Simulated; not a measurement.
**Molecular dynamics, with input and output: Ga$_{2}$H$_{4}$O (part 1 of 3)**

System: Ga$_{2}$H$_{4}$O, SMILES [OH][GaH][GaH2].
Method: RKS BLYP-d3bjatm/def2-SVP.

The geometry comes from this level: PBE0-D4/def2-TZVP. Figures and captions count atoms from 1; the log counts them from 0 in places.

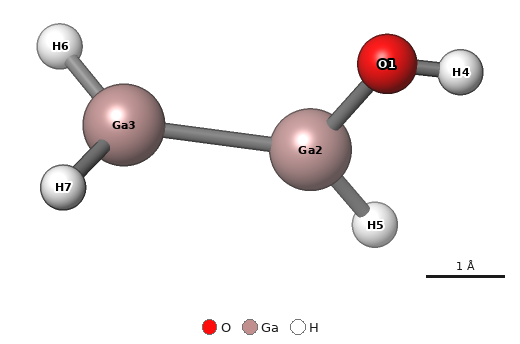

The structure as given in the input (ball-and-stick view, seen at a tilt; atoms are numbered from 1 in the order of the input). Sticks mark near contacts.

## Input file
```yaml
crystal:
  periodic: [false, false, false]
  atoms:
    - {symbol: O, position_ang: [-1.816238, -0.845654, -0.177444]}
    - {symbol: Ga, position_ang: [-0.505853, 0.303095, -0.628862]}
    - {symbol: Ga, position_ang: [1.479916, 0.072921, 0.807388]}
    - {symbol: H, position_ang: [-2.602321, -0.773548, -0.723106]}
    - {symbol: H, position_ang: [-0.848481, 1.245356, -1.849469]}
    - {symbol: H, position_ang: [2.653657, -0.910145, 0.438389]}
    - {symbol: H, position_ang: [1.639330, 0.907985, 2.133114]}
basis:
  gaussian: {orbitals: def2-SVP}
hamiltonian: {xc: {name: BLYP}, dispersion: d3bjatm}
md: {timestep: 0.5 fs, n_steps: 50, ensemble: nvt_nose_hoover, temperature: 1500, initial_velocities: maxwell_boltzmann, seed: 729}
```

Run as:
```bash
dft run in.yaml --threads 2 --pin off --events-out ev --progress --plain --max-ram 4352MiB
```

## Output
```
Functional definition: BLYP
  name "BLYP"
  cite "Becke, Phys. Rev. A 38, 3098 (1988) doi:10.1103/PhysRevA.38.3098"
  cite "Lee, Yang & Parr, Phys. Rev. B 37, 785 (1988) doi:10.1103/PhysRevB.37.785"
  parameter beta = 0.0042
  parameter a = 0.04918
  parameter b = 0.132
  parameter c = 0.2533
  parameter d = 0.349
  exchange = b88_x(beta = beta)
  correlation = lyp_c(a = a, b = b, c = c, d = d)
1085 factors; their error is unknown
mean field evaluation 1: about -106847.3573 eV, gradient 7.5e1 eV
mean field evaluation 2: about -106690.3145 eV, gradient 2.0e2 eV
mean field evaluation 4: about -106856.1225 eV, gradient 1.5e1 eV
mean field evaluation 8: about -106856.5541 eV, gradient 1.3e-1 eV
mean field evaluation 16: about -106856.5053 eV, gradient 1.2e-4 eV
mean field -106856.50533778 eV, -3926.9041412228 hartree, gradient 6.2e-5 eV, S^2 0.000000; 0 other end points of the search recorded, 0 dependent functions left out
the calculation of the forces begins
reference -106856.50569293 eV, -3926.9041542741 hartree; 37, 37 occupied and 61, 61 virtual orbitals, 1085 factors
md step     0: t =     0.00 fs  T =  1500.0 K  F+E_penalty+E_count = -106856.72501504 eV  E_kin = 0.969450 eV  conserved = -106855.75556504 eV  (27 SCF iters)
these checks for a lower state are left out or cut short: starts, cluster_reference, orbital_swaps, neighbouring_geometries, increment
1085 factors; their error is unknown
mean field -106856.49882102 eV, -3926.9039017360 hartree, gradient 5.2e-5 eV, S^2 0.000000; 0 other end points of the search recorded, 0 dependent functions left out
the calculation of the forces begins
reference -106856.49917652 eV, -3926.9039148007 hartree; 37, 37 occupied and 61, 61 virtual orbitals, 1085 factors
md step     1: t =     0.50 fs  T =  1489.6 K  F+E_penalty+E_count = -106856.71867972 eV  E_kin = 0.962752 eV  conserved = -106855.75592745 eV  (25 SCF iters, 3 dispersion substeps)
[... from here on the SCF iterations and repeated set-up lines of each step are left out, up to the last step ...]
md step     2: t =     1.00 fs  T =  1450.1 K  F+E_penalty+E_count = -106856.69319671 eV  E_kin = 0.937205 eV  conserved = -106855.75599185 eV  (26 SCF iters, 3 dispersion substeps)
md step     3: t =     1.50 fs  T =  1381.8 K  F+E_penalty+E_count = -106856.64872250 eV  E_kin = 0.893043 eV  conserved = -106855.75568168 eV  (25 SCF iters, 3 dispersion substeps)
md step     4: t =     2.00 fs  T =  1293.5 K  F+E_penalty+E_count = -106856.59106600 eV  E_kin = 0.835994 eV  conserved = -106855.75508049 eV  (26 SCF iters, 3 dispersion substeps)
md step     5: t =     2.50 fs  T =  1200.7 K  F+E_penalty+E_count = -106856.53036400 eV  E_kin = 0.776010 eV  conserved = -106855.75437242 eV  (25 SCF iters, 3 dispersion substeps)
md step     6: t =     3.00 fs  T =  1121.0 K  F+E_penalty+E_count = -106856.47821349 eV  E_kin = 0.724479 eV  conserved = -106855.75377045 eV  (25 SCF iters, 3 dispersion substeps)
md step     7: t =     3.50 fs  T =  1069.1 K  F+E_penalty+E_count = -106856.44435844 eV  E_kin = 0.690967 eV  conserved = -106855.75345293 eV  (25 SCF iters, 3 dispersion substeps)
md step     8: t =     4.00 fs  T =  1052.9 K  F+E_penalty+E_count = -106856.43392295 eV  E_kin = 0.680504 eV  conserved = -106855.75351401 eV  (25 SCF iters, 3 dispersion substeps)
md step     9: t =     4.50 fs  T =  1071.0 K  F+E_penalty+E_count = -106856.44597297 eV  E_kin = 0.692182 eV  conserved = -106855.75393049 eV  (25 SCF iters, 3 dispersion substeps)
md step    10: t =     5.00 fs  T =  1113.2 K  F+E_penalty+E_count = -106856.47383794 eV  E_kin = 0.719453 eV  conserved = -106855.75457990 eV  (25 SCF iters, 3 dispersion substeps)
md step    11: t =     5.50 fs  T =  1163.6 K  F+E_penalty+E_count = -106856.50702214 eV  E_kin = 0.752011 eV  conserved = -106855.75527376 eV  (26 SCF iters, 3 dispersion substeps)
md step    12: t =     6.00 fs  T =  1204.8 K  F+E_penalty+E_count = -106856.53414189 eV  E_kin = 0.778672 eV  conserved = -106855.75581128 eV  (25 SCF iters, 3 dispersion substeps)
md step    13: t =     6.50 fs  T =  1223.1 K  F+E_penalty+E_count = -106856.54610337 eV  E_kin = 0.790509 eV  conserved = -106855.75602502 eV  (26 SCF iters, 3 dispersion substeps)
md step    14: t =     7.00 fs  T =  1212.1 K  F+E_penalty+E_count = -106856.53871843 eV  E_kin = 0.783399 eV  conserved = -106855.75584650 eV  (25 SCF iters, 3 dispersion substeps)
md step    15: t =     7.50 fs  T =  1174.5 K  F+E_penalty+E_count = -106856.51378450 eV  E_kin = 0.759048 eV  conserved = -106855.75536532 eV  (26 SCF iters, 3 dispersion substeps)
md step    16: t =     8.00 fs  T =  1119.7 K  F+E_penalty+E_count = -106856.47776149 eV  E_kin = 0.723670 eV  conserved = -106855.75482676 eV  (26 SCF iters, 3 dispersion substeps)
md step    17: t =     8.50 fs  T =  1059.1 K  F+E_penalty+E_count = -106856.43817354 eV  E_kin = 0.684521 eV  conserved = -106855.75449736 eV  (26 SCF iters, 3 dispersion substeps)
md step    18: t =     9.00 fs  T =   999.8 K  F+E_penalty+E_count = -106856.39969075 eV  E_kin = 0.646167 eV  conserved = -106855.75448182 eV  (26 SCF iters, 3 dispersion substeps)
md step    19: t =     9.50 fs  T =   942.3 K  F+E_penalty+E_count = -106856.36256807 eV  E_kin = 0.608987 eV  conserved = -106855.75465627 eV  (25 SCF iters, 3 dispersion substeps)
md step    20: t =    10.00 fs  T =   883.1 K  F+E_penalty+E_count = -106856.32436215 eV  E_kin = 0.570761 eV  conserved = -106855.75479789 eV  (26 SCF iters, 3 dispersion substeps)
md step    21: t =    10.50 fs  T =   819.6 K  F+E_penalty+E_count = -106856.28311941 eV  E_kin = 0.529678 eV  conserved = -106855.75476305 eV  (29 SCF iters, 3 dispersion substeps)
md step    22: t =    11.00 fs  T =   752.6 K  F+E_penalty+E_count = -106856.23951119 eV  E_kin = 0.486409 eV  conserved = -106855.75455017 eV  (26 SCF iters, 3 dispersion substeps)
md step    23: t =    11.50 fs  T =   687.4 K  F+E_penalty+E_count = -106856.19691798 eV  E_kin = 0.444246 eV  conserved = -106855.75424803 eV  (25 SCF iters, 3 dispersion substeps)
md step    24: t =    12.00 fs  T =   631.1 K  F+E_penalty+E_count = -106856.16011163 eV  E_kin = 0.407853 eV  conserved = -106855.75396266 eV  (26 SCF iters, 3 dispersion substeps)
md step    25: t =    12.50 fs  T =   590.6 K  F+E_penalty+E_count = -106856.13361841 eV  E_kin = 0.381680 eV  conserved = -106855.75377298 eV  (24 SCF iters, 3 dispersion substeps)
md step    26: t =    13.00 fs  T =   570.5 K  F+E_penalty+E_count = -106856.12044850 eV  E_kin = 0.368698 eV  conserved = -106855.75372146 eV  (26 SCF iters, 3 dispersion substeps)
md step    27: t =    13.50 fs  T =   572.0 K  F+E_penalty+E_count = -106856.12138228 eV  E_kin = 0.369676 eV  conserved = -106855.75382206 eV  (26 SCF iters, 3 dispersion substeps)
md step    28: t =    14.00 fs  T =   592.6 K  F+E_penalty+E_count = -106856.13476201 eV  E_kin = 0.382977 eV  conserved = -106855.75405968 eV  (26 SCF iters, 3 dispersion substeps)
md step    29: t =    14.50 fs  T =   626.4 K  F+E_penalty+E_count = -106856.15676214 eV  E_kin = 0.404829 eV  conserved = -106855.75438684 eV  (26 SCF iters, 3 dispersion substeps)
md step    30: t =    15.00 fs  T =   665.5 K  F+E_penalty+E_count = -106856.18218265 eV  E_kin = 0.430120 eV  conserved = -106855.75471859 eV  (26 SCF iters, 3 dispersion substeps)
md step    31: t =    15.50 fs  T =   702.1 K  F+E_penalty+E_count = -106856.20582068 eV  E_kin = 0.453759 eV  conserved = -106855.75494395 eV  (25 SCF iters, 3 dispersion substeps)
md step    32: t =    16.00 fs  T =   730.9 K  F+E_penalty+E_count = -106856.22422500 eV  E_kin = 0.472393 eV  conserved = -106855.75496411 eV  (26 SCF iters, 3 dispersion substeps)
md step    33: t =    16.50 fs  T =   751.6 K  F+E_penalty+E_count = -106856.23714431 eV  E_kin = 0.485771 eV  conserved = -106855.75477563 eV  (27 SCF iters, 3 dispersion substeps)
md step    34: t =    17.00 fs  T =   768.4 K  F+E_penalty+E_count = -106856.24748319 eV  E_kin = 0.496648 eV  conserved = -106855.75452716 eV  (26 SCF iters, 3 dispersion substeps)
md step    35: t =    17.50 fs  T =   786.9 K  F+E_penalty+E_count = -106856.25901363 eV  E_kin = 0.508555 eV  conserved = -106855.75445983 eV  (26 SCF iters, 3 dispersion substeps)
md step    36: t =    18.00 fs  T =   808.3 K  F+E_penalty+E_count = -106856.27281463 eV  E_kin = 0.522425 eV  conserved = -106855.75472144 eV  (25 SCF iters, 3 dispersion substeps)
md step    37: t =    18.50 fs  T =   827.2 K  F+E_penalty+E_count = -106856.28512889 eV  E_kin = 0.534588 eV  conserved = -106855.75522291 eV  (26 SCF iters, 3 dispersion substeps)
md step    38: t =    19.00 fs  T =   832.5 K  F+E_penalty+E_count = -106856.28868332 eV  E_kin = 0.538036 eV  conserved = -106855.75569728 eV  (26 SCF iters, 3 dispersion substeps)
md step    39: t =    19.50 fs  T =   814.1 K  F+E_penalty+E_count = -106856.27664499 eV  E_kin = 0.526181 eV  conserved = -106855.75589162 eV  (26 SCF iters, 3 dispersion substeps)
md step    40: t =    20.00 fs  T =   768.2 K  F+E_penalty+E_count = -106856.24641738 eV  E_kin = 0.496509 eV  conserved = -106855.75571053 eV  (26 SCF iters, 3 dispersion substeps)
md step    41: t =    20.50 fs  T =   699.6 K  F+E_penalty+E_count = -106856.20117718 eV  E_kin = 0.452127 eV  conserved = -106855.75521193 eV  (26 SCF iters, 3 dispersion substeps)
md step    42: t =    21.00 fs  T =   620.4 K  F+E_penalty+E_count = -106856.14901470 eV  E_kin = 0.400963 eV  conserved = -106855.75454839 eV  (27 SCF iters, 3 dispersion substeps)
md step    43: t =    21.50 fs  T =   546.9 K  F+E_penalty+E_count = -106856.10055826 eV  E_kin = 0.353455 eV  conserved = -106855.75390758 eV  (27 SCF iters, 3 dispersion substeps)
md step    44: t =    22.00 fs  T =   494.6 K  F+E_penalty+E_count = -106856.06601022 eV  E_kin = 0.319630 eV  conserved = -106855.75346982 eV  (28 SCF iters, 3 dispersion substeps)
md step    45: t =    22.50 fs  T =   473.9 K  F+E_penalty+E_count = -106856.05231164 eV  E_kin = 0.306310 eV  conserved = -106855.75336717 eV  (26 SCF iters, 3 dispersion substeps)
md step    46: t =    23.00 fs  T =   487.6 K  F+E_penalty+E_count = -106856.06111087 eV  E_kin = 0.315124 eV  conserved = -106855.75363766 eV  (27 SCF iters, 3 dispersion substeps)
md step    47: t =    23.50 fs  T =   529.1 K  F+E_penalty+E_count = -106856.08818582 eV  E_kin = 0.341943 eV  conserved = -106855.75420686 eV  (27 SCF iters, 3 dispersion substeps)
md step    48: t =    24.00 fs  T =   585.0 K  F+E_penalty+E_count = -106856.12463432 eV  E_kin = 0.378055 eV  conserved = -106855.75489897 eV  (27 SCF iters, 3 dispersion substeps)
md step    49: t =    24.50 fs  T =   638.8 K  F+E_penalty+E_count = -106856.15963010 eV  E_kin = 0.412869 eV  conserved = -106855.75548322 eV  (27 SCF iters, 3 dispersion substeps)
these checks for a lower state are left out or cut short: starts, cluster_reference, orbital_swaps, neighbouring_geometries, increment
1085 factors; their error is unknown
mean field -106855.95796865 eV, -3926.8840257780 hartree, gradient 3.6e-5 eV, S^2 0.000000; 0 other end points of the search recorded, 0 dependent functions left out
the calculation of the forces begins
reference -106855.95832182 eV, -3926.8840387569 hartree; 37, 37 occupied and 61, 61 virtual orbitals, 1085 factors
1085 factors; their error is unknown
mean field evaluation 320: about -106855.9580 eV, gradient 5.9e-2 eV
mean field -106855.95796865 eV, -3926.8840257780 hartree, gradient 3.6e-5 eV, S^2 0.000000; 1 other end points of the search recorded, 0 dependent functions left out
the calculation of the forces begins
reference -106855.95832182 eV, -3926.8840387569 hartree; 37, 37 occupied and 61, 61 virtual orbitals, 1085 factors
md step    50: t =    25.00 fs  T =   676.8 K  F+E_penalty+E_count = -106856.18398925 eV  E_kin = 0.437403 eV  conserved = -106855.75575380 eV  (28 SCF iters, 3 dispersion substeps)
```

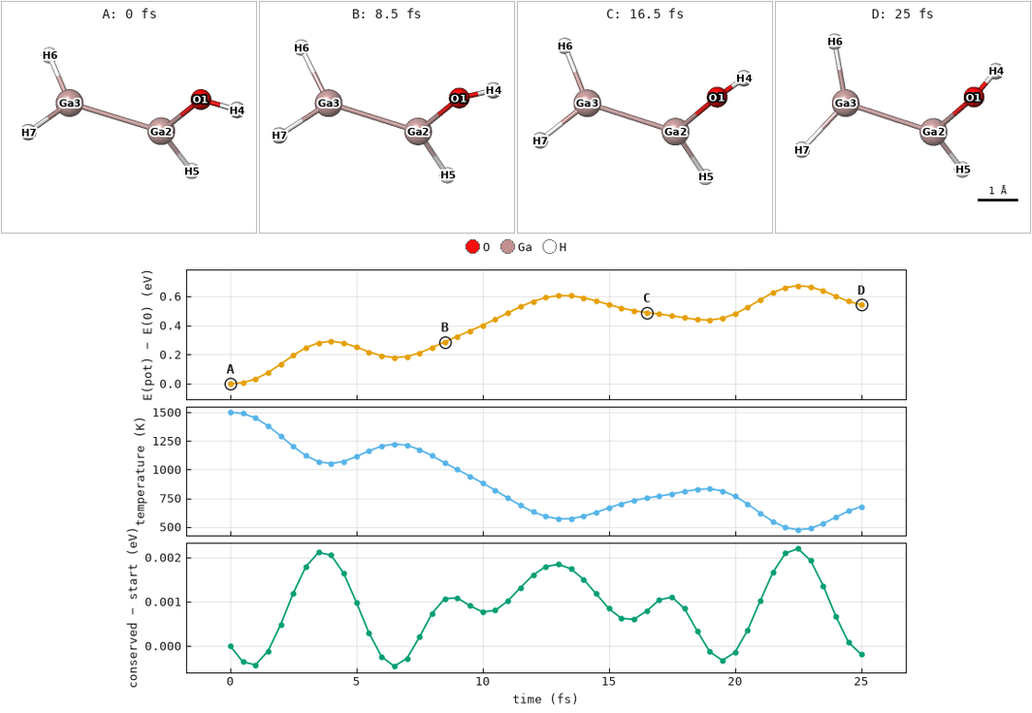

Frames of the molecular dynamics (ball-and-stick, seen at a tilt) above the curves, on which the letters mark them. The trajectory kept here has 51 frames over 25 fs. The temperature starts at 1500 K, ranges from 474 to 1500 K and averages 660 K over the second half. The potential energy ends 0.541 eV above its first value. The conserved quantity stays within 0.0027 eV. After an unweighted best fit of the last frame on the first, the root-mean-square displacement is 0.63 Å.

```
Total energy: -106856.18434242 eV, -3926.8923448608 hartree
Atom 0 at    -1.801667    -0.924367    -0.131368 Å, force     0.799815     0.945436     0.044932 eV/Å
Atom 1 at    -0.471157     0.350165    -0.607691 Å, force    -1.115473    -1.376881     0.424152 eV/Å
Atom 2 at     1.434889     0.055708     0.776373 Å, force     0.736586     0.203968     0.829074 eV/Å
Atom 3 at    -1.842970    -1.609328    -0.816400 Å, force    -0.253285    -0.271035    -0.330253 eV/Å
Atom 4 at    -0.804881     1.278628    -1.756782 Å, force    -0.379278     0.700016    -0.959671 eV/Å
Atom 5 at     1.958795    -1.445112     1.060646 Å, force     0.135936     0.405459     0.013988 eV/Å
Atom 6 at     2.014575     1.429642     1.461056 Å, force     0.075700    -0.606963    -0.022223 eV/Å
Dipole moment:     0.243519    -0.022275    -0.268860 e Å
```

## Trajectory as extended XYZ (Å, eV, eV/Å), 51 frames, from step=0 to step=50
```
7
Properties=species:S:1:pos:R:3:forces:R:3 step=0 time_fs=0.0 energy=-106856.72502 temperature=1500.0
O    -1.8162   -0.8457   -0.1774    0.2705  -0.4390   0.6349
Ga   -0.5059    0.3031   -0.6289    0.3537   0.2438  -0.0524
Ga    1.4799    0.0729    0.8074   -0.0831   0.0079  -0.0580
H    -2.6023   -0.7735   -0.7231   -0.7176   0.0584  -0.4923
H    -0.8485    1.2454   -1.8495   -0.0576   0.1519  -0.1967
H     2.6537   -0.9101    0.4384    0.1893  -0.1407  -0.0379
H     1.6393    0.9080    2.1331    0.0449   0.1177   0.2024
7
Properties=species:S:1:pos:R:3:forces:R:3 step=1 time_fs=0.5 energy=-106856.71868 temperature=1489.6
O    -1.8171   -0.8480   -0.1744   -0.0418  -0.3627   0.3405
Ga   -0.5045    0.3046   -0.6286    0.3450  -0.0592   0.2760
Ga    1.4784    0.0726    0.8061   -0.0770   0.0440   0.0292
H    -2.5979   -0.8045   -0.7469   -0.3089   0.0440  -0.2142
H    -0.8396    1.2335   -1.8220   -0.1461   0.3959  -0.5251
H     2.6491   -0.9203    0.4662    0.2080  -0.1748  -0.0720
H     1.6578    0.9155    2.1285    0.0208   0.1127   0.1656
```

The run behind this (7 atoms in its input) took 38 s on 2 threads of Intel Xeon Platinum 8581C. The host was shared, and the program was a development build.
